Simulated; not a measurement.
# Run report: Ti$_{3}$O$_{4}$, single-point calculation

System: Ti$_{3}$O$_{4}$ (7 atoms in the cell).
Method: DFT r2SCAN, scalar-relativistic, plane waves, PAW, no spin polarisation.

The structure derives from a Materials Project entry. Figures and captions count atoms from 1; the log counts them from 0 in places.

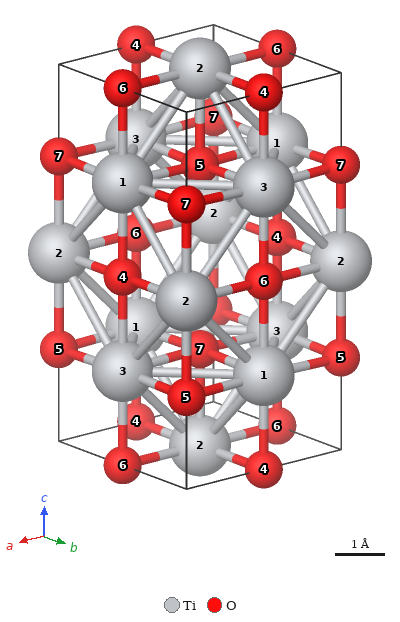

The structure (ball-and-stick view of the cell 2 times as large as that of the calculation, set on its symmetry axes, seen at an oblique angle; atoms are numbered from 1 in the order of the input). An atom can appear more than once, as a periodic image.

## Summary

```json
{"quantity": "outcome", "value": "converged"}
{"quantity": "space group (tolerance 0.01 Å)", "value": "I4/mmm (139)"}
{"quantity": "electrons treated", "value": "60"}
{"quantity": "free energy", "value": "−9798.2576 eV"}
{"quantity": "Fermi energy", "value": "14.967 eV"}
{"quantity": "gap on the k-point mesh", "value": "none (metallic)"}
{"quantity": "pressure", "value": "0.03 GPa"}
{"quantity": "largest force (length of the vector)", "value": "0.001 eV/Å"}
{"quantity": "hardware", "value": "2 threads of Oxide Virtual Turin-like (Zen 5), 32 GiB of memory available, shared host"}
{"quantity": "wall time", "value": "25 s (CPU time 48 s)"}
{"quantity": "peak memory", "value": "0.96 GiB"}
```

## The input
```yaml
crystal:
  lattice:
    - [-2.0621795894, 2.0621795894, 4.0790667288]
    - [2.0621795894, -2.0621795894, 4.0790667288]
    - [2.0621795894, 2.0621795894, -4.0790667288]
  atoms:
    - { symbol: Ti, position: [0.25, 0.75, 0.5] }
    - { symbol: Ti, position: [0.5, 0.5, 0.0] }
    - { symbol: Ti, position: [0.75, 0.25, 0.5] }
    - { symbol: O, position: [0.0, 0.5, 0.5] }
    - { symbol: O, position: [0.24439983, 0.24439983, 0.0] }
    - { symbol: O, position: [0.5, 0.0, 0.5] }
    - { symbol: O, position: [0.75560017, 0.75560017, 0.0] }
basis:
  ecutwfc: 500
kpoints:
  mp_grid: { grid: [12, 12, 12] }
hamiltonian:
  xc: r2scan
scf:
  occupations: { method: gaussian, width: 0.15 }
output:
  forces: true
  stress: true
  eigenvalues: true
```

Command:
```bash
dft run input.yaml --threads 2 --pin off --max-ram 5120MiB --backend cpu --events-out ev --progress --plain --runs-dir out
```

## Output
```
Engine: dft, x86_64-unknown-linux-gnu
Pseudopotentials: kind: paw
Pseudopotential: Ti, paw, valence charge 12, recommended cutoff 500 eV (meta_gga), Ti.paw
Pseudopotential: O, paw, valence charge 6, recommended cutoff 500 eV (meta_gga), O.paw
Functional definition: r2SCAN
  parameter k0 = 0.174
  parameter k1 = 0.065
  parameter a1 = 4.9479
  exchange = r2scan_x(k0 = k0, k1 = k1, a1 = a1)
  correlation = r2scan_c
Crystal: 7 atoms, lattice volume = 69.386 Å³
Basis set: ecut = 500 eV, 1775 PW (Γ), exchange–correlation on 160×160×160 points (64 copies of the dense FFT grid, shifted against one another)
Bands: 37, of which v1, the nominal top of the filled ones, is band 30 counted from 1 (29 counted from 0)
Symmetry: 16 space group operations
Space group: I4/mmm (ITA 139), of the structure as read, at distance tolerance 4.1e-5 Å
k-points: 163 of 1728
Non-local potential: Ti, projectors of the file, l = 0: 3, l = 1: 2, l = 2: 3, l = 3: 1
Non-local potential: O, projectors of the file, l = 0: 2, l = 1: 2, l = 2: 1
PAW form: soft (Blöchl's): semilocal exchange-correlation on the pseudo side does not see the compensation charge
PAW frozen core: Ti, regenerated for the run's functional (the file was generated under x = pbe(κ = 0.804, μ = 0.2195149727645171), c = pbe(β = 0.06672455060314922))
PAW frozen core: O, regenerated for the run's functional (the file was generated under x = pbe(κ = 0.804, μ = 0.2195149727645171), c = pbe(β = 0.06672455060314922))
PAW one-centre angular grid: Ti, 590 points (default); XC on 160 Gauss nodes
PAW one-centre angular grid: O, 302 points (default); XC on 160 Gauss nodes
Initial density: superposition of atomic densities (neutral atoms: chi_scale 0, normalization atom), corrected by the library's trained network
Initial wavefunctions: pseudopotential atomic-orbital guess
Functional: x = r2scan, c = r2scan; τ floored in thin density (d = 2e-4 eV/Å³)
SCF iter   1: F=—  HF=-9798.027760 eV  |F-HF|=—  |Δ(HF+E_count)|=         —  Δρ=2.19e-2  dr2=3.68e-1  dr2_τ=3.83e-1  ethr=1.77e-3  ⟨swp⟩=4.7  Hψ=23123  notcnv=0
preconditioner: auto → LDOS  [metal: Δε(μ)=0.013 eV  Ē_g=11.094 eV  σ=0.150 eV  W_gap=0.05  n_scr=22 (ndim 8)  ℏωp=26.7 eV  f_vac=0.021  D(μ)=2.33/eV (n_scr^D=14)  β→1.0]
SCF iter   2: F=—  HF=-9798.299531 eV  |F-HF|=—  |Δ(HF+E_count)|=   2.72e-1  Δρ=1.80e-2  dr2=1.89e-1  dr2_τ=3.18e-2  ethr=6.13e-4  ⟨swp⟩=2.6  Hψ=12938  notcnv=0  defer=187
SCF iter   3: F=—  HF=-9798.259483 eV  |F-HF|=—  |Δ(HF+E_count)|=   4.00e-2  Δρ=4.20e-3  dr2=1.16e-2  dr2_τ=1.33e-3  ethr=3.15e-4  ⟨swp⟩=2.1  Hψ=9466  notcnv=0  defer=187
SCF iter   4: F=—  HF=-9798.257581 eV  |F-HF|=—  |Δ(HF+E_count)|=   1.90e-3  Δρ=7.56e-4  dr2=3.22e-4  dr2_τ=5.79e-5  ethr=1.93e-5  ⟨swp⟩=2.0  Hψ=9691  notcnv=0  defer=168
SCF iter   5: F=—  HF=-9798.257562 eV  |F-HF|=—  |Δ(HF+E_count)|=   1.89e-5  Δρ=1.25e-4  dr2=6.89e-6  dr2_τ=9.29e-7  ethr=5.37e-7  ⟨swp⟩=2.3  Hψ=9639  notcnv=0  defer=168
SCF iter   6: F=—  HF=-9798.257564 eV  |F-HF|=—  |Δ(HF+E_count)|=   2.32e-6  Δρ=3.39e-5  dr2=9.15e-7  dr2_τ=3.99e-8  ethr=1.15e-8  ⟨swp⟩=2.1  Hψ=9534  notcnv=0  defer=168
SCF iter   7: F=-9798.257565 eV  HF=-9798.257565 eV  |F-HF|=5.82e-9  |Δ(HF+E_count)|=   1.16e-7  Δρ=6.92e-6  dr2=2.41e-8  dr2_τ=9.35e-9  ethr=1.67e-10  ⟨swp⟩=8.5  Hψ=26145  notcnv=0
SCF 1 converged in 7 iterations: F = -9798.257565 eV  dr2 = 2.41e-8
  greatest PAW one-centre occupation: 1.002 electrons in one spin orbital (limit 2), on the Ti atom at site 2 (counted from 0), in its partial waves of l = 1
SCF converged after 7 iterations
Free energy (F): -9798.257565 eV
Harris-Foulkes:  -9798.257565 eV  (|F-HF|=5.82e-9)
Internal energy: -9798.231871 eV  (E = F + TS)
E sigma→0 (E₀):  -9798.244718 eV
Entropy (-TS):   -0.025694 eV (-3.671 meV/atom)
Fermi energy:    14.967224 eV
--- Per-component energies (eV) ---
  E_band       = -454.637694
  E_kinetic    = 1535.349647
  E_local      = -3506.401969  (includes V_loc(G=0)·N_el)
  E_nonlocal   = 209.744943
  E_hartree    = 1384.296117
  E_xc         = -578.081756
  E_vxc        = -828.299239  (∫ρ·V_xc dr)
  E_paw        = -3810.387022  (= ΣΔE_a)
  E_vpaw       = -687.785481  (= ΣTr[D̂ρ^β])
  E_aug_tail   = 0.004294  (compensation charges beyond the density's cutoff)
  E_vtau       = 54.158252  (kinetic-family band-sum trace: ∫τ·v_τ [+ j·A + Jᵃ·Aᵃ] dr)
  E_ewald      = -5031.867991
  E_core_change = -0.888135  (= ΣΔE_core)
  E_smearing   = -0.025694  (= −TS)
  E_closure    = 0.000000  (closes the sum)
  Σ components = -9798.257565   (vs F -9798.257565, Δ=0.00e0)
--- Forces (eV/Å), atoms counted from 1 ---
  atom   1  Ti     0.00000000     0.00000000     0.00000000
  atom   2  Ti     0.00000000     0.00000000    -0.00000000
  atom   3  Ti     0.00000000    -0.00000000     0.00000000
  atom   4  O      0.00000000     0.00000000    -0.00000000
  atom   5  O      0.00000000     0.00000000     0.00140614
  atom   6  O      0.00000000     0.00000000     0.00000000
  atom   7  O      0.00000000     0.00000000    -0.00140614
  max |Σ_I F_I| component: 8.67e-19 eV/Å
--- Stress (GPa, compression-positive) ---
        0.052151       0.000000       0.000000
        0.000000       0.052151      -0.000000
       -0.000000      -0.000000      -0.018381
  P = ⅓ Tr σ = 0.0286 GPa (0.286 kbar)
--- Band table (eV; the first three rows and the last of 163) ---
  k-point 0: bands = ["-45.7714", "-45.6590", "-45.5317", "-21.1779", "-21.1552", "-21.1552", "-21.0113", "-20.9566", "-20.9566", "-20.7434", "-20.7434", "-20.6078", "-8.0544", "-7.3236", "-6.7609", "-5.9753", "7.5228", "7.5957", "7.5957", "7.6896", "8.2019", "8.2019", "8.2174", "9.0654", "9.0654", "10.3514", "10.6558", "10.6558", "12.1533", "14.3134", "14.3134", "15.4469", "15.4577", "15.4577", "15.8413", "16.2325", "16.6404"]
  k-point 1: bands = ["-45.7672", "-45.6620", "-45.5327", "-21.2111", "-21.1328", "-21.1283", "-21.0586", "-20.9680", "-20.9160", "-20.7722", "-20.7375", "-20.6055", "-7.9831", "-7.2798", "-6.7249", "-5.9624", "7.3301", "7.4942", "7.6053", "7.7192", "7.7727", "8.2092", "8.5553", "8.7356", "8.9064", "10.2691", "10.4104", "10.5647", "12.4713", "14.3636", "14.3810", "15.4811", "15.4826", "15.6154", "16.1568", "16.3612", "16.6222"]
  k-point 2: bands = ["-45.7557", "-45.6700", "-45.5355", "-21.2691", "-21.1268", "-21.1017", "-21.0543", "-21.0113", "-20.8649", "-20.8375", "-20.7226", "-20.6018", "-7.7851", "-7.1596", "-6.6265", "-5.9270", "6.8686", "7.1799", "7.4100", "7.6438", "7.7493", "7.9925", "8.1817", "8.5073", "8.6627", "9.8818", "10.0398", "10.4309", "13.2088", "14.5173", "14.5737", "15.6166", "15.6728", "15.9242", "16.5850", "16.6119", "16.6499"]
  k-point 162: bands = ["-45.7498", "-45.6599", "-45.5531", "-21.2281", "-21.2281", "-21.0969", "-20.9529", "-20.8153", "-20.8153", "-20.8104", "-20.8104", "-20.7602", "-7.6745", "-7.5534", "-6.4459", "-6.4424", "7.0842", "7.3202", "7.3202", "7.6157", "9.0160", "9.0160", "9.2471", "9.3885", "9.3885", "9.6621", "10.2029", "10.2029", "12.4716", "12.5125", "12.5125", "14.9491", "16.0490", "16.4473", "16.4581", "16.4581", "17.0024"]
```

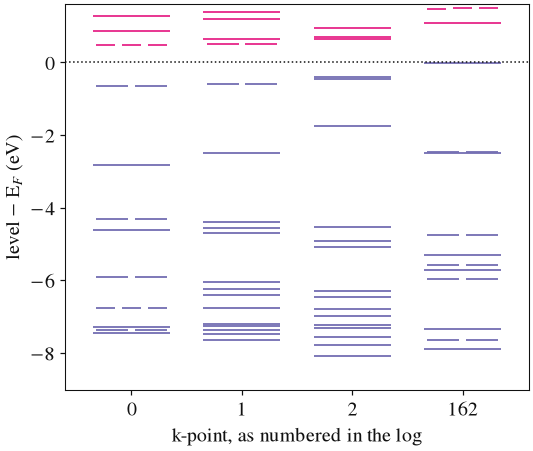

Kohn–Sham levels near the Fermi level (dotted) at the few k-points that the log prints; levels within 0.02 eV of each other stand side by side. The system is metallic on the full mesh.
